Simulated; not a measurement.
## Single-point calculation of C$_{2}$H$_{9}$GeN

- system: C$_{2}$H$_{9}$GeN, SMILES C[CH2][GeH2][NH2]
- method: RKS PBE-QIDH/def2-SVP

The geometry comes from this level: PBE0-D4/def2-TZVP. Figures and captions count atoms from 1; the log counts them from 0 in places.

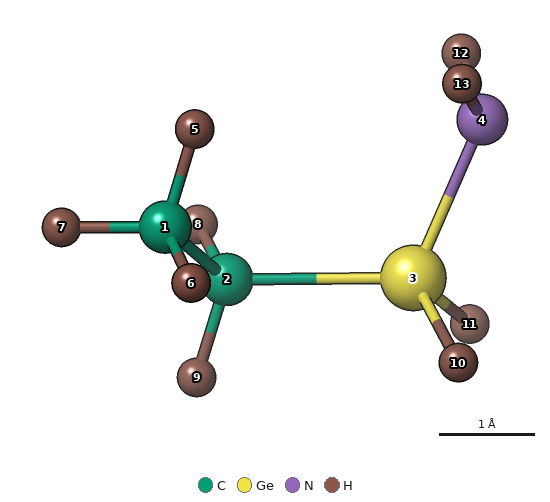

**Figure 1.** The structure as given in the input (ball-and-stick view, seen at a tilt; atoms are numbered from 1 in the order of the input). Sticks mark near contacts. Bond lengths as drawn: C–C 1.52 Å, C–Ge 1.96 Å, C–H 1.09 Å, Ge–H 1.54 Å, Ge–N 1.85 Å and H–N 1.01 Å.

### Key numbers

```tsv
quantity	value
outcome	converged
total energy	−60197.3555 eV
mean-field energy	−60190.1748 eV
SCF solution under orbital rotations	stable
largest force (length of the vector)	0.368 eV/Å
dipole moment	1.71 D
hardware	4 threads of Arm Neoverse V1, 23 GiB of memory available, shared host
wall time	3.7 s (CPU time 13 s)
peak memory	0.53 GiB
```

### The input
```yaml
crystal:
  periodic: [false, false, false]
  atoms:
    - {symbol: C, position_ang: [-1.428259, -0.262555, 0.821515]}
    - {symbol: C, position_ang: [-0.225894, -1.045444, 0.314378]}
    - {symbol: Ge, position_ang: [1.299403, 0.108096, -0.137196]}
    - {symbol: N, position_ang: [0.913767, 1.413581, -1.383955]}
    - {symbol: H, position_ang: [-1.774869, 0.460684, 0.077958]}
    - {symbol: H, position_ang: [-1.188799, 0.294935, 1.731447]}
    - {symbol: H, position_ang: [-2.271545, -0.918829, 1.053571]}
    - {symbol: H, position_ang: [-0.486005, -1.620519, -0.579581]}
    - {symbol: H, position_ang: [0.112510, -1.769827, 1.061883]}
    - {symbol: H, position_ang: [1.765388, 0.862887, 1.123910]}
    - {symbol: H, position_ang: [2.448448, -0.732820, -0.725709]}
    - {symbol: H, position_ang: [0.599239, 1.062530, -2.277938]}
    - {symbol: H, position_ang: [0.257215, 2.112482, -1.065285]}
basis:
  gaussian: {orbitals: def2-SVP, final_grid: {core_spheres: 8, valence_spheres: 7, degree: 23}}
hamiltonian: {xc: {name: PBE-QIDH}}
output: {forces: true}
```

Launch command:
```bash
dft run in.yaml --threads 4 --pin off --events-out ev --progress --plain --max-ram 10444MiB
```

### Output
```
Functional definition: PBE-QIDH
  name "PBE-QIDH"
  cite "Brémond, Sancho-García, Pérez-Jiménez & Adamo, J. Chem. Phys. 141, 031101 (2014) doi:10.1063/1.4890314"
  cite "Perdew, Burke & Ernzerhof, Phys. Rev. Lett. 77, 3865 (1996) doi:10.1103/PhysRevLett.77.3865"
  parameter a = 3^(-1/3)
  parameter c = 1/3
  exchange = (1 - a)*pbe_x + a*exact_x
  correlation = (1 - c)*pbe_c + c*(mp2_os + mp2_ss)
1213 factors; integrals over basis functions are off by at most 1.3e-3 eV
mean field evaluation 1: about -60185.7164 eV, gradient 4.5e1 eV
mean field evaluation 2: about -60185.7629 eV, gradient 4.5e1 eV
mean field evaluation 4: about -60190.1515 eV, gradient 2.9e0 eV
mean field evaluation 8: about -60190.1748 eV, gradient 4.4e-2 eV
mean field evaluation 16: about -60190.1748 eV, gradient 1.9e-5 eV
mean field -60190.17481272 eV, -2211.9481260018 hartree, gradient 3.9e-6 eV, S^2 0.000000; 0 other end points of the search recorded, 0 dependent functions left out
12 core orbitals not correlated: weight in the atoms' cores, before any rotation towards them, 1.000 or more for the frozen orbitals, at most 0.000 for the correlated occupied ones
reference -60190.17482510 eV, -2211.9481264568 hartree; 18, 18 occupied and 89, 89 virtual orbitals, 1213 factors
second order -21.54196458 eV of doubles, -0.00000000 eV of singles
the calculation of the forces begins
Total energy: -60197.35547996 eV, -2212.2120106556 hartree
Atom 0 at    -1.428259    -0.262555     0.821515 Å, force     0.107381    -0.117993    -0.048940 eV/Å
Atom 1 at    -0.225894    -1.045444     0.314378 Å, force     0.105912     0.313945     0.007046 eV/Å
Atom 2 at     1.299403     0.108096    -0.137196 Å, force     0.005349     0.115379    -0.122234 eV/Å
Atom 3 at     0.913767     1.413581    -1.383955 Å, force     0.122493    -0.241602     0.249355 eV/Å
Atom 4 at    -1.774869     0.460684     0.077958 Å, force    -0.017601     0.078614    -0.085357 eV/Å
Atom 5 at    -1.188799     0.294935     1.731447 Å, force     0.025425     0.058596     0.097432 eV/Å
Atom 6 at    -2.271545    -0.918829     1.053571 Å, force    -0.088340    -0.063867     0.026429 eV/Å
Atom 7 at    -0.486005    -1.620519    -0.579581 Å, force    -0.038286    -0.081217    -0.109971 eV/Å
Atom 8 at     0.112510    -1.769827     1.061883 Å, force     0.035874    -0.096828     0.093372 eV/Å
Atom 9 at     1.765388     0.862887     1.123910 Å, force    -0.052272    -0.100180    -0.133214 eV/Å
Atom 10 at     2.448448    -0.732820    -0.725709 Å, force    -0.129431     0.085562     0.086039 eV/Å
Atom 11 at     0.599239     1.062530    -2.277938 Å, force    -0.027055    -0.018008    -0.077137 eV/Å
Atom 12 at     0.257215     2.112482    -1.065285 Å, force    -0.049450     0.067598     0.017180 eV/Å
Dipole moment:    -0.339069    -0.108735    -0.021422 e Å
```

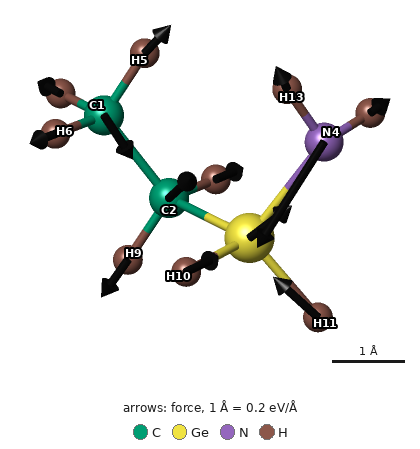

**Figure 2.** Forces on the atoms as black arrows (ball-and-stick view, seen at a tilt; atoms are numbered from 1 in the order of the input). The largest act on N4 (0.37 eV/Å); C2 (0.33 eV/Å); H11 (0.18 eV/Å); H10 (0.17 eV/Å), among others. The geometry is not a stationary point of this energy.

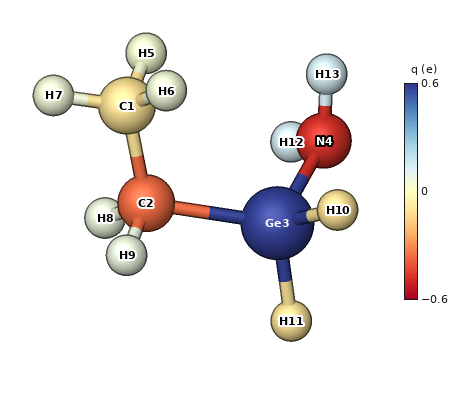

**Figure 3.** Mulliken charges, as the colour of each atom (ball-and-stick view, seen at a tilt; atoms are numbered from 1 in the order of the input; Mulliken charges depend strongly on the basis). By element: C −0.36 to −0.10, Ge +0.57, N −0.48 and H −0.10 to +0.14 e.
